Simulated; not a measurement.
# InP (P6_3mc): phonons up a ladder of methods, part 3 of 3

Which level is worth its cost for the vibrations of InP (P6_3mc)?

DFT LDA, scalar-relativistic, plane waves, PAW; PAW set soft_1 (the session's first sound run).

So far, highest optical zone-centre mode (no LO-TO term) (cm⁻¹): step 4 (phonons at this level, cutoff 420 eV, k-mesh 9×9×6, LDA, PAW; PAW set soft_1) 334; step 6 (r2SCAN, PAW; PAW set soft_1, cell volume +4.3 %, cutoff 500 eV) 332.

In doubt: the program warns that the response may not be converged on this k-mesh (steps 4, 6), which bears on the force constants and all frequencies.

**7. Relaxation at the next level, cutoff 420 eV, k-mesh 6×6×4**

A screened hybrid mixes in a quarter of short-range exact exchange, which tends to open gaps and stiffen bonds; exact exchange is dear, so it runs on a coarser k mesh. The cell is relaxed at this level first, starting from the base cell; the level goes from LDA, PAW; PAW set soft_1 to HSE06, PAW; PAW set soft_1, with a 6×6×4 k mesh.

This step: DFT HSE06, scalar-relativistic, plane waves, PAW; PAW set soft_1.

The input, input.yaml:

```yaml
crystal:
  lattice:
    - [4.1109774335, 0.0, 0.0]
    - [-2.0554887167, 3.5602108918, 0.0]
    - [0.0, 0.0, 6.7539741587]
  atoms:
    - { symbol: In, position: [0.6666666667, 0.3333333333, 0.50032305] }
    - { symbol: In, position: [0.3333333333, 0.6666666667, 0.00032305] }
    - { symbol: P, position: [0.6666666667, 0.3333333333, 0.87467795] }
    - { symbol: P, position: [0.3333333333, 0.6666666667, 0.37467795] }
kpoints:
  mp_grid: { grid: [6, 6, 4] }
hamiltonian:
  xc: hse06
  pseudopotentials: { kind: paw, paw: { folder: soft_1 } }
scf:
  occupations: { method: fixed }
output:
  forces: true
  stress: true
  eigenvalues: true
  write_density: true
  write_potential: true
  elf: true
  volumetric_format: npy
relax:
  adjacent_minimum: "off"
  f_tol: 0.001
  max_steps: 60
  cell: { stress_tol: 0.01 }
```

Command:

```
dft run input.yaml --threads 4 --pin off --max-ram 16384MiB --backend cpu --events-out ev --progress --plain --runs-dir out
```

Numbers of over 12 decimals in the logs are rounded to 6 here.

The program printed:

```text
[...]
davidson cushion auto → on  (no smearing: the cushion is to keep the highest requested band from converging to the state above it; pin scf.eigensolver.cushion to override)
Crystal: 4 atoms, lattice volume = 98.851 Å³
Basis set: ecut = 420 eV, 1919 PW (Γ), exchange–correlation on 60×60×96 points (8 copies of the dense FFT grid, shifted against one another)
[...]
--- Relaxed structure (5 steps of the walk, 5 accepted, 1 SCFs on fresh bases) ---
[...]
cell:  # Å, volume = 102.7888 Å³
    - [4.168146, -2.9268515683038467e-11, 0]
    - [-2.084073, 3.609720, 0]
    - [0, 0, 6.831707]
  atoms:
    - { symbol: In, position: [0.666667, 0.333333, 0.500062] }
    - { symbol: In, position: [0.333333, 0.666667, 6.214887421329183e-5] }
    - { symbol: P, position: [0.666667, 0.333333, 0.874939] }
    - { symbol: P, position: [0.333333, 0.666667, 0.374939] }
[key lines of the parts left out:]
Free energy (F): -12717.139253 eV
Fermi energy:    6.401330 eV
P = ⅓ Tr σ = 0.0022 GPa (0.022 kbar)
```

Wall time 2.7 min (4 threads of Arm Neoverse V2, shared host); peak memory 2.5 GiB.

Step by step:

```tsv
step	energy less that of the first step (eV)	largest force component (eV/Å)	pressure (GPa)	volume (Å³)
1	0.0000	0.0033	2.95	98.85
2	-0.0325	0.0001	-0.64	103.77
3	-0.0346	0.0003	-0.04	102.85
4	-0.0346	0.0014	0.00	102.79
5	-0.0346	0.0002	0.00	102.79
6*	-0.0351	0.0002	0.00	102.79
```

Relaxation steps marked * repeat the geometry before them on a plane-wave basis chosen anew for their cell, so energy and pressure can jump there.

The run keeps the 12 symmetry operations that it works with, so distortions that break them were not tested.

```tsv
conventional cell, symmetrised	before	after	change
a (Å)	4.111	4.168	+1.4 %
b (Å)	4.111	4.168	+1.4 %
c (Å)	6.754	6.832	+1.2 %
volume (Å³/atom)	24.71	25.70	+4.0 %
```

The relaxed structure:

```xyz
4
Lattice="4.1681 0.0000 0.0000 -2.0841 3.6097 0.0000 0.0000 0.0000 6.8317" Properties=species:S:1:pos:R:3 pbc="T T T"
In    2.0841    1.2032    3.4163
In    0.0000    2.4065    0.0004
P     2.0841    1.2032    5.9773
P     0.0000    2.4065    2.5615
```

Numbers from this step:

```
pressure           : 0.002182 GPa
gap on the k-mesh  : 1.438 eV
volume per atom    : 25.70 Å³
direct gap on mesh : 1.438 eV
```

The volume is 25.70 Å³/atom, +4.0 % against the base level.

The cell grew by 4.0 % in volume.

**8. Phonons at this level, cutoff 420 eV, k-mesh 6×6×4**

Phonons at this level's own cell. They come from finite displacements.

input.yaml, the sections that differ from step 7:

```yaml
crystal:
  lattice:
    - [4.1681455139, 0.0, 0.0]
    - [-2.0840727569, 3.6097199017, 0.0]
    - [0.0, 0.0, 6.8317072128]
  atoms:
    - { symbol: In, position: [0.6666666667, 0.3333333333, 0.5000621489] }
    - { symbol: In, position: [0.3333333333, 0.6666666667, 6.21489e-05] }
    - { symbol: P, position: [0.6666666667, 0.3333333333, 0.8749388511] }
    - { symbol: P, position: [0.3333333333, 0.6666666667, 0.3749388511] }
output:
  eigenvalues: true
phonons:
  method: fd
  supercell: [1, 1, 1]
# kpoints, hamiltonian, scf: as in step 7
# relax: removed
```

The program printed:

```text
[...]
Crystal: 4 atoms, lattice volume = 102.789 Å³
Basis set: ecut = 420 eV, 1985 PW (Γ), exchange–correlation on 90×90×144 points (27 copies of the dense FFT grid, shifted against one another)
Bands: 22, of which v1, the nominal top of the filled ones, is band 18 counted from 1 (17 counted from 0)
Symmetry: 12 space group operations
k-points: 21 of 144 (time reversal used)
[...]
density of states and harmonic sums: on the 17×17×9 q-mesh, interpolated from the force constants of a 1×1×1 supercell (no non-analytic term)
  largest difference from the sums on the solved wave vectors: F 4.21e-1 eV, S 6.79e-4 and C_V 2.58e-4 eV/K
  zero-point energy: 0.151559 eV/cell   skipped modes (ω ≤ 0): 3   left out of the sums: 9.61e-5 of the cell's modes: C_V's classical limit lies that fraction below 3 k_B per atom; for a crystal, a wire or a layer, F and S can be off by more, and a phonons.interpolated_qmesh denser along its periods is the remedy for the sampling
[key lines of the parts left out:]
Free energy (F): -12717.139252 eV
Fermi energy:    6.401326 eV
```

Run time: 3.8 min. Hardware: 4 threads; peak memory 3.4 GiB.

The highest optical zone-centre mode (no LO-TO term) is 336.3 cm⁻¹, +2.0 cm⁻¹ against the base run, at a volume +4.0 % from the base. Acoustic zeros apart, the lowest mode solved is real, 55.7 cm⁻¹.

**9. Comparing the runs**

Times are for 4 threads of Arm Neoverse V2, shared host. The series side by side:

```tsv
no.	level	highest optical zone-centre mode (no LO-TO term) (cm⁻¹)	volume per atom (Å³)	lowest optical zone-centre mode (cm⁻¹)	time	memory (GiB)
1	LDA, PAW; PAW set soft_1	334.3	24.71	50.63	19 min	3.9
2	r2SCAN, PAW; PAW set soft_1	332.0	25.77	53.89	8.9 min	4.3
3	HSE06, PAW; PAW set soft_1	336.3	25.70	55.69	3.8 min	3.4
```

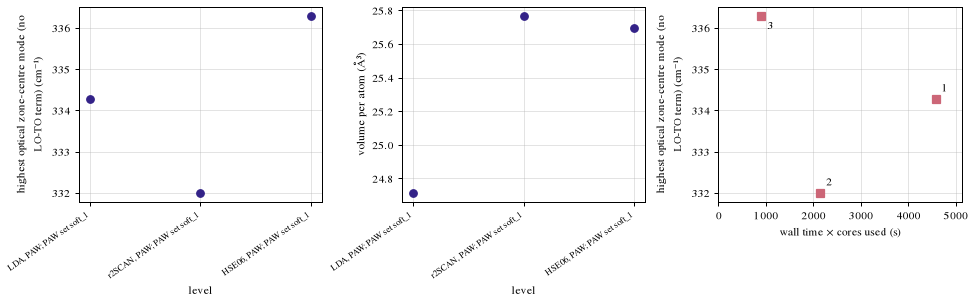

The series as plots; the last panel sets the first result against cost, with the runs numbered as in the table.

**10. The ladder**

All rungs together, with their cost.

Cost is the CPU time of the rung's last relaxation and its phonon run, which differ in method or in what they compute, so the costs are not like for like. Ladder, by row:

```tsv
level	volume (Å³/atom)	gap on mesh (eV)	highest optical mode at Γ (cm⁻¹)	lowest solved mode, acoustic zeros apart (cm⁻¹)	highest frequency (cm⁻¹)	zero-point energy (eV/cell)	mean ε∞	core-minutes
LDA, PAW; PAW set soft_1	24.71	0.64	334.3	50.6	–	–	11.02	76
r2SCAN, PAW; PAW set soft_1	25.77	1.092	332	53.9	–	–	9.369	37.5
HSE06, PAW; PAW set soft_1	25.7	1.438	336.3	55.7	–	–	–	23.9
```

**11. Summary of results**

- highest optical zone-centre mode (no LO-TO term), LDA, PAW; PAW set soft_1: 334 cm⁻¹
- highest optical zone-centre mode (no LO-TO term), r2SCAN, PAW; PAW set soft_1: 332 cm⁻¹
- highest optical zone-centre mode (no LO-TO term), HSE06, PAW; PAW set soft_1: 336 cm⁻¹

What this shows: Across the rungs the highest optical zone-centre mode (no LO-TO term) spans 332 cm⁻¹ (r2SCAN, PAW; PAW set soft_1) to 336 cm⁻¹ (HSE06, PAW; PAW set soft_1), a spread of 1.3 % of the base value, while the cell spans 24.71 (LDA, PAW; PAW set soft_1) to 25.77 Å³/atom (r2SCAN, PAW; PAW set soft_1). The phonon runs cost from 14 min (HSE06, PAW; PAW set soft_1) to 76 min (LDA, PAW; PAW set soft_1) of CPU time. The rungs differ in method, mesh or in what they compute (field response, Raman tensors), so these times are not like for like. The lowest optical mode at Γ spans 51 cm⁻¹ (LDA, PAW; PAW set soft_1) to 56 cm⁻¹ (HSE06, PAW; PAW set soft_1). Each level has its own relaxed cell, and hybrids run on coarser k meshes. With the field response the log warns that the k mesh is coarse for the force constants too, so the frequencies may not be converged. In at least one run the field response is not settled by the k meshes in reach, so its dielectric tensor, Born charges and longitudinal modes are rough. The program warns that the Raman tensors are not converged in the k mesh, so the intensities are rough. The PAW files were made for PBE and serve the other functionals too. These are harmonic frequencies at zero temperature: anharmonic shifts, linewidths and thermal expansion are left out.

[Logs are printed without paths, hosts, clocks, repeated set-up lines and the standing remarks that a program may print on its own settings, such as how far it seeks lower states.]

[Hosts, paths, dates, database ids (printed as entryN), source tags and the programs' standing remarks are cut or masked in the printed files.]
